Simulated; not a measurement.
# Geometry relaxation of PdP2 (part 1 of 2)

The run: geometry relaxation of PdP2 (6 atoms in the cell). Method and program: DFT, LDA, plane waves, PAW, no spin polarisation.

The structure derives from a Materials Project entry. The geometry comes from this level: PBE. Figures and captions count atoms from 1; the log counts them from 0 in places.

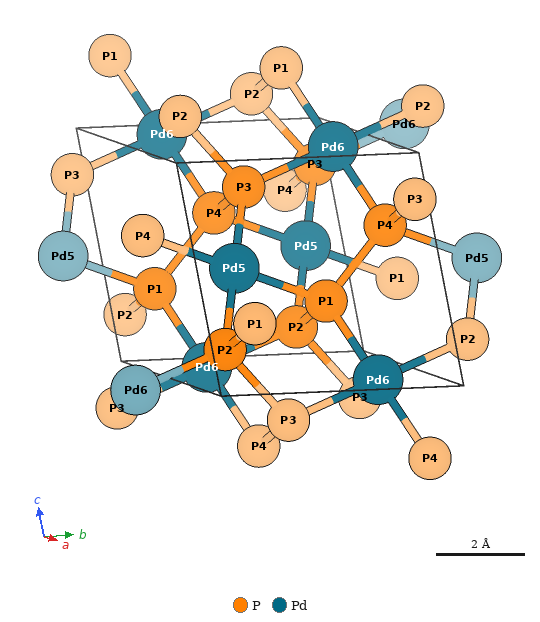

Figure 1. The structure as given in the input (ball-and-stick view of the cell 2 times as large as that of the calculation, set on its symmetry axes, seen slightly off an axis; neighbours outside the cell are drawn fainter; atoms are numbered from 1 in the order of the input). An atom can appear more than once, as a periodic image.

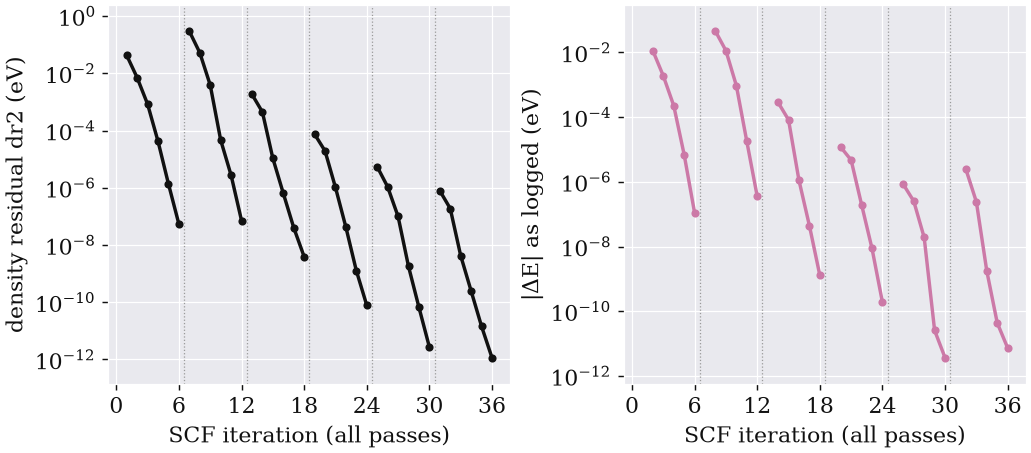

Figure 2. Convergence of the self-consistent field: density residual dr2 and size of the energy change against the SCF iteration. The dotted lines part the SCF passes of the relaxation: geometry steps, rejected trials and re-solves on a re-selected basis. The 6 passes take 6 iterations each, 36 in all.

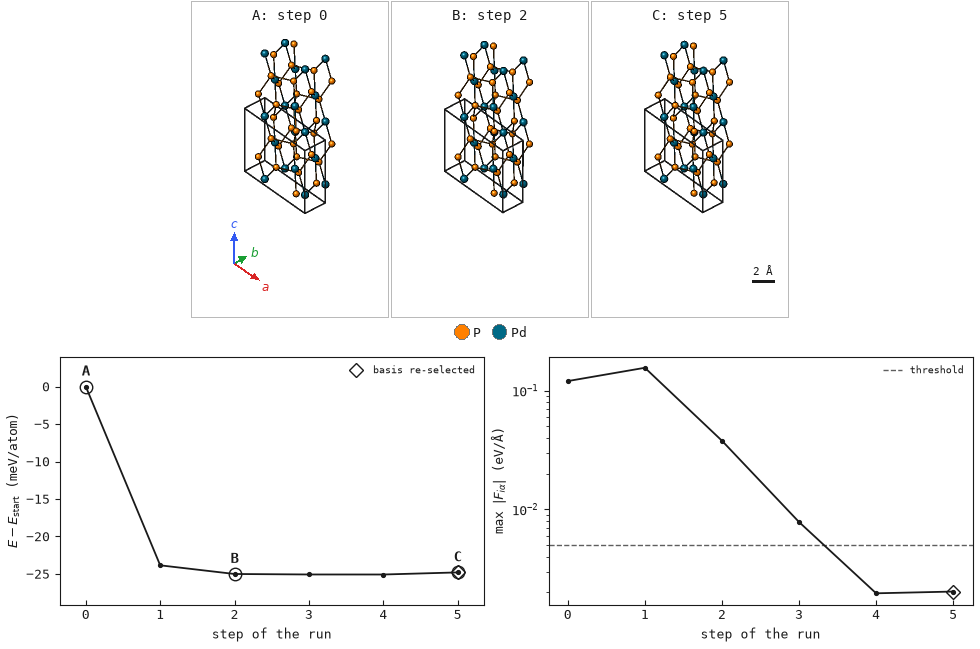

Figure 3. Frames of the relaxation (ball-and-stick view of the cell 2 times as large as that of the calculation, set on its symmetry axes, repeated 1 × 2 × 2, seen slightly off an axis) above the curves, on which the letters mark them (the first geometry is step 0 here and step 1 in the log).

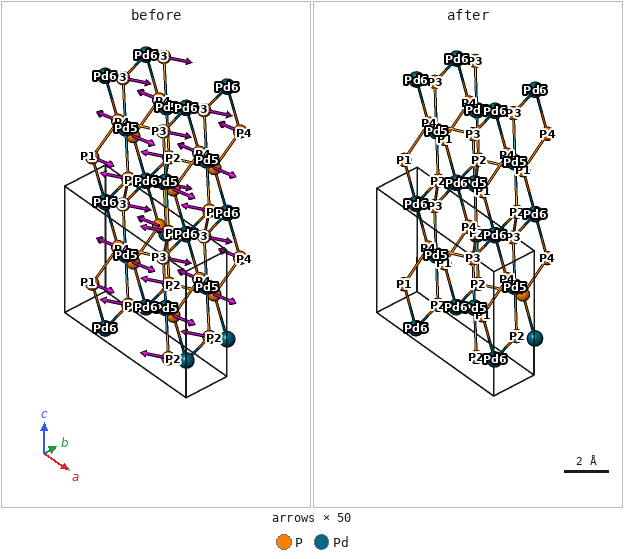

Figure 4. Before (left) and after (right) the relaxation, at one scale (ball-and-stick view of the cell 2 times as large as that of the calculation, set on its symmetry axes, repeated 1 × 2 × 2, seen slightly off an axis). The pink arrows give the displacements (without the part carried along by the change of the cell), magnified 50 times. The energy falls by 25.1 meV per atom in 4 geometry steps. Largest force component: 0.12 eV/Å at the start, 0.002 eV/Å at the end. The pressure goes from −7.29 to 0.00 GPa. The largest moves relative to the cell, 0.027 Å, are those of P1, P2, P3 and P4. Pd stays in place. Cell: a 6.942 → 6.725 Å (−3.1 %), b 5.893 → 5.813 Å (−1.3 %), c 5.911 → 5.818 Å (−1.6 %), β 121.8° → 122.1°. Volume −6.3 %. Distances before and after: P1–Pd5 2.357 → 2.313 Å, P1–P4 2.244 → 2.213 Å, P1–P2 2.228 → 2.202 Å. The space group stays C2/c (No. 15). A last SCF at the same geometry on a re-selected plane-wave basis shifts the energy by +0.3 meV per atom. (Atoms are counted from 1 in the order of the input.)

The input that produced these results follows, with the program's output.

Input file:
```yaml
crystal:
  lattice:
    - [3.4711814024, -2.9463091782, 0.0011120569]
    - [3.4711814024, 2.9463091782, 0.0011120569]
    - [-3.1126359534, 0.0, 5.02473854]
  atoms:
    - { symbol: P, position: [0.0623142513, 0.3098692712, 0.3334593359] }
    - { symbol: P, position: [0.6901307288, 0.9376857487, 0.1665406641] }
    - { symbol: P, position: [0.3098692712, 0.0623142513, 0.8334593359] }
    - { symbol: P, position: [0.9376857487, 0.6901307288, 0.6665406641] }
    - { symbol: Pd, position: [0.5, 0.0, 0.5] }
    - { symbol: Pd, position: [0.0, 0.5, 0.0] }
kpoints:
  mp_grid: { grid: [6, 6, 6] }
hamiltonian:
  xc: lda
scf:
  occupations: { method: fermi_dirac, width: 0.02 }
relax:
  f_tol: 0.005
  cell: {}
```

Command:
```bash
dft run input.yaml --threads 4 --pin off --max-ram 5529MiB --backend cpu --events-out ev --progress --plain --runs-dir out
```

Log:
```
Engine: dft, aarch64-unknown-linux-gnu
Pseudopotentials: kind: paw
Pseudopotential: P, paw, valence charge 5, recommended cutoff 420 eV (normal), P.paw
Pseudopotential: Pd, paw, valence charge 18, recommended cutoff 420 eV (normal), Pd.paw
Functional definition: SPW92
  exchange = slater_x
  correlation = pw_c
Crystal: 6 atoms, lattice volume = 102.798 Å³
Basis set: ecut = 420 eV, 2011 PW (Γ)
Bands: 34, of which v1, the nominal top of the filled ones, is band 28 counted from 1 (27 counted from 0)
Symmetry: 4 space group operations
Space group: C2/c (ITA 15), of the structure as read, at distance tolerance 4.7e-5 Å
k-points: 68 of 216
Non-local potential: P, projectors of the file, l = 0: 2, l = 1: 2, l = 2: 2
Non-local potential: Pd, projectors of the file, l = 0: 2, l = 1: 2, l = 2: 2, l = 3: 1
PAW form: soft (Blöchl's): semilocal exchange-correlation on the pseudo side does not see the compensation charge
PAW frozen core: P, regenerated for the run's functional, and the local potential with it (the file was generated under x = pbe(κ = 0.804, μ = 0.2195149727645171), c = pbe(β = 0.06672455060314922))
PAW frozen core: Pd, regenerated for the run's functional, and the local potential with it (the file was generated under x = pbe(κ = 0.804, μ = 0.2195149727645171), c = pbe(β = 0.06672455060314922))
PAW one-centre angular grid: P, 110 points (default); XC on 64 Gauss nodes
PAW one-centre angular grid: Pd, 590 points (default); XC on 64 Gauss nodes
Initial density: superposition of atomic densities (neutral atoms: chi_scale 0, normalization atom), corrected by the library's trained network
Initial wavefunctions: pseudopotential atomic-orbital guess
Functional: x = slater, c = lda
SCF iter   1: F=—  HF=-16595.967007 eV  |F-HF|=—  |Δ(HF+E_count)|=         —  Δρ=7.55e-3  dr2=4.22e-2  ethr=1.77e-3  ⟨swp⟩=8.9  Hψ=11527  notcnv=0
preconditioner: auto → Resta (q_TF=auto, 2.466 Å⁻¹)  ε∞=9.9  [insulator: Δε(μ)=0.410 eV  Ē_g=7.776 eV  σ=0.020 eV  W_gap=1.00  n_scr=26 (ndim 8)  ℏωp=23.2 eV  f_vac=0.000  D(μ)=0.00/eV (n_scr^D=0)  ε∞_Penn≈9.9]
SCF iter   2: F=—  HF=-16595.955668 eV  |F-HF|=—  |Δ(HF+E_count)|=   1.13e-2  Δρ=3.33e-3  dr2=7.01e-3  ethr=7.53e-5  ⟨swp⟩=3.3  Hψ=4842  notcnv=0  defer=106
SCF iter   3: F=—  HF=-16595.953775 eV  |F-HF|=—  |Δ(HF+E_count)|=   1.89e-3  Δρ=8.37e-4  dr2=8.31e-4  ethr=1.25e-5  ⟨swp⟩=2.5  Hψ=3567  notcnv=0  defer=106
SCF iter   4: F=—  HF=-16595.953549 eV  |F-HF|=—  |Δ(HF+E_count)|=   2.27e-4  Δρ=1.49e-4  dr2=4.17e-5  ethr=1.48e-6  ⟨swp⟩=2.6  Hψ=3351  notcnv=0  defer=106
SCF iter   5: F=—  HF=-16595.953542 eV  |F-HF|=—  |Δ(HF+E_count)|=   6.92e-6  Δρ=3.16e-5  dr2=1.35e-6  ethr=7.45e-8  ⟨swp⟩=2.3  Hψ=3354  notcnv=0  defer=106
SCF iter   6: F=-16595.953542 eV  HF=-16595.953542 eV  |F-HF|=1.96e-8  |Δ(HF+E_count)|=   1.10e-7  Δρ=5.86e-6  dr2=5.33e-8  ethr=1.79e-10  ⟨swp⟩=4.1  Hψ=10115  notcnv=0
SCF 1 converged in 6 iterations: F = -16595.953542 eV  dr2 = 5.33e-8
  greatest PAW one-centre occupation: 0.998 electrons in one spin orbital (limit 2), on the Pd atom at site 5 (counted from 0), in its partial waves of l = 0
relax step   1: F+E_penalty+E_count = -16595.95354156 eV  Δ(F+E_penalty+E_count) = +0.000e0 eV  max|allowed force component| = 1.206e-1 eV/Å  Δτ_max = 0.0000 Å  P = -7.289 GPa  Ω = 102.798 Å³  (6 SCF iters, dr2 threshold 1.00e-7 eV, accepted)
Crystal: 6 atoms, lattice volume = 96.098 Å³
Basis set: ecut = 420 eV, 1899 PW (Γ)
Initial density: handed on by an earlier stage of this run
Initial wavefunctions: those handed on with the density
iter 1 solved again at ethr=5.09e-4 eV; its pass at ethr=3.10e-3 eV (dr2=2.85e-1 eV) is discarded
SCF iter   1: F=—  HF=-16596.154082 eV  |F-HF|=—  |Δ(HF+E_count)|=         —  Δρ=1.34e-2  dr2=2.94e-1  ethr=5.09e-4  ⟨swp⟩=1.9  Hψ=12732  notcnv=0
preconditioner: auto → Resta (q_TF=auto, 2.493 Å⁻¹)  ε∞=9.8  [insulator: Δε(μ)=0.180 eV  Ē_g=8.080 eV  σ=0.020 eV  W_gap=0.98  n_scr=26 (ndim 8)  ℏωp=24.0 eV  f_vac=0.000  D(μ)=0.03/eV (n_scr^D=0)  ε∞_Penn≈9.8]
SCF iter   2: F=—  HF=-16596.109010 eV  |F-HF|=—  |Δ(HF+E_count)|=   4.51e-2  Δρ=5.41e-3  dr2=5.24e-2  ethr=5.09e-4  ⟨swp⟩=2.2  Hψ=3118  notcnv=0
SCF iter   3: F=—  HF=-16596.097620 eV  |F-HF|=—  |Δ(HF+E_count)|=   1.14e-2  Δρ=1.43e-3  dr2=3.88e-3  ethr=9.35e-5  ⟨swp⟩=3.5  Hψ=3926  notcnv=0
SCF iter   4: F=—  HF=-16596.096673 eV  |F-HF|=—  |Δ(HF+E_count)|=   9.48e-4  Δρ=2.38e-4  dr2=4.67e-5  ethr=6.94e-6  ⟨swp⟩=2.3  Hψ=3658  notcnv=0  defer=2
SCF iter   5: F=—  HF=-16596.096655 eV  |F-HF|=—  |Δ(HF+E_count)|=   1.80e-5  Δρ=4.72e-5  dr2=2.74e-6  ethr=8.34e-8  ⟨swp⟩=2.2  Hψ=3744  notcnv=0  defer=3
SCF iter   6: F=-16596.096654 eV  HF=-16596.096654 eV  |F-HF|=2.09e-8  |Δ(HF+E_count)|=   3.57e-7  Δρ=8.31e-6  dr2=7.13e-8  ethr=1.07e-9  ⟨swp⟩=5.0  Hψ=8391  notcnv=0
SCF 2 converged in 6 iterations: F = -16596.096654 eV  dr2 = 7.13e-8
relax step   2: F+E_penalty+E_count = -16596.09665431 eV  Δ(F+E_penalty+E_count) = -1.431e-1 eV  max|allowed force component| = 1.561e-1 eV/Å  Δτ_max = 0.0342 Å  P = -0.117 GPa  Ω = 96.098 Å³  energy of the carried Pulay correction = +2.188e-3 eV  (6 SCF iters, dr2 threshold 6.00e-7 eV, accepted)
Crystal: 6 atoms, lattice volume = 96.457 Å³
Basis set: ecut = 420 eV, 1913 PW (Γ)
iter 1 solved again at ethr=2.94e-6 eV; its pass at ethr=3.10e-3 eV (dr2=1.65e-3 eV) is discarded
SCF iter   1: F=—  HF=-16596.103966 eV  |F-HF|=—  |Δ(HF+E_count)|=         —  Δρ=1.53e-3  dr2=1.84e-3  ethr=2.94e-6  ⟨swp⟩=2.5  Hψ=13998  notcnv=0
preconditioner: auto → Resta (q_TF=auto, 2.492 Å⁻¹)  ε∞=9.6  [insulator: Δε(μ)=0.380 eV  Ē_g=8.158 eV  σ=0.020 eV  W_gap=1.00  n_scr=26 (ndim 8)  ℏωp=23.9 eV  f_vac=0.000  D(μ)=0.00/eV (n_scr^D=0)  ε∞_Penn≈9.6]
SCF iter   2: F=—  HF=-16596.103680 eV  |F-HF|=—  |Δ(HF+E_count)|=   2.86e-4  Δρ=7.91e-4  dr2=4.44e-4  ethr=2.94e-6  ⟨swp⟩=1.0  Hψ=2327  notcnv=0
SCF iter   3: F=—  HF=-16596.103597 eV  |F-HF|=—  |Δ(HF+E_count)|=   8.28e-5  Δρ=1.10e-4  dr2=1.07e-5  ethr=7.94e-7  ⟨swp⟩=2.7  Hψ=3676  notcnv=0
SCF iter   4: F=—  HF=-16596.103596 eV  |F-HF|=—  |Δ(HF+E_count)|=   1.12e-6  Δρ=2.40e-5  dr2=6.44e-7  ethr=1.91e-8  ⟨swp⟩=2.4  Hψ=3542  notcnv=0
iter 5 did not close the SCF: its close was put off for the readings that it lacked (scf_convergence_deferred on its scf_iter line)
SCF iter   5: F=-16596.103596 eV  HF=-16596.103596 eV  |F-HF|=1.24e-8  |Δ(HF+E_count)|=   4.44e-8  Δρ=5.83e-6  dr2=4.06e-8  ethr=1.15e-9  ⟨swp⟩=2.3  Hψ=3604  notcnv=0
SCF iter   6: F=-16596.103596 eV  HF=-16596.103596 eV  |F-HF|=2.63e-9  |Δ(HF+E_count)|=   1.29e-9  Δρ=2.00e-6  dr2=3.90e-9  ethr=7.25e-11  ⟨swp⟩=2.2  Hψ=8257  notcnv=0
SCF 3 converged in 6 iterations: F = -16596.103596 eV  dr2 = 3.90e-9
relax step   3: F+E_penalty+E_count = -16596.10359627 eV  Δ(F+E_penalty+E_count) = -6.942e-3 eV  max|allowed force component| = 3.791e-2 eV/Å  Δτ_max = 0.0091 Å  P = -0.115 GPa  Ω = 96.457 Å³  energy of the carried Pulay correction = +2.067e-3 eV  (6 SCF iters, dr2 threshold 6.00e-7 eV, accepted)
Crystal: 6 atoms, lattice volume = 96.365 Å³
Basis set: ecut = 420 eV, 1909 PW (Γ)
iter 1 solved again at ethr=1.49e-7 eV; its pass at ethr=3.10e-3 eV (dr2=8.33e-5 eV) is discarded
```

Time and hardware: the LDA relaxation behind this (6 atoms in its input) took 21 s of wall time on 4 threads of Arm Neoverse V1, with a peak memory of 0.51 GiB. The host was shared, so the time is rough. The program was a development build.
